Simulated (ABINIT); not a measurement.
# Bands of InP along high-symmetry lines

InP (space group F4̄3m, No. 216), with a = 5.869 Å. The plot shows bands calculated in ABINIT with the PBE functional (a plane-wave cutoff of 898 eV). Dots are the computed points. Zero is the top of the valence band.

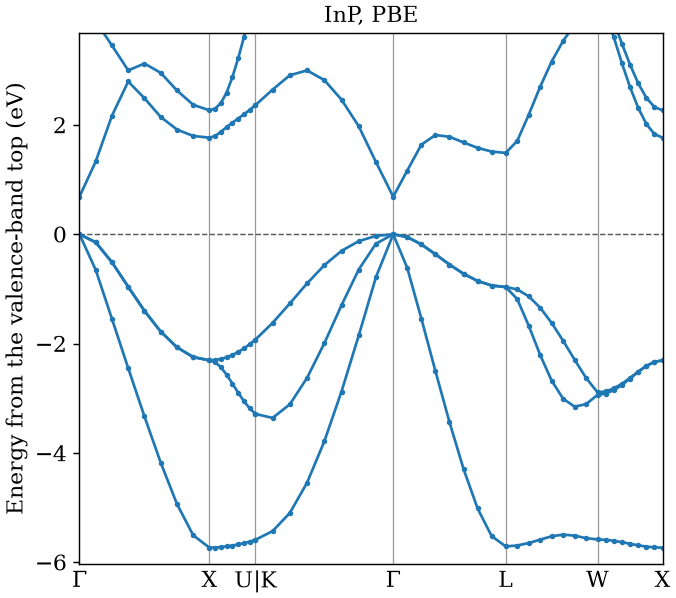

## Exercises

1. Where on the path is the highest filled state?
2. Where is the bottom of the conduction band?
3. Is the gap on this path direct, and how large is it?

## Answers

1. At Γ.
2. At Γ.
3. Direct, 0.69 eV.

The run leaves out spin–orbit coupling, which for In splits and shifts bands noticeably.

Measured cost of this study's runs, whether or not they are used above (ABINIT, PBE, InP, 2 atoms, cutoff 33 Ha), all on 4 MPI ranks of Arm Neoverse V1, shared host:

| run | k-mesh | wall time |
| --- | --- | --- |
| SCF | 6×6×6 | 14 s |
| bands | – | 17 s |

Each time is that of one step. Some steps read the files of earlier runs, which need not all be listed here.
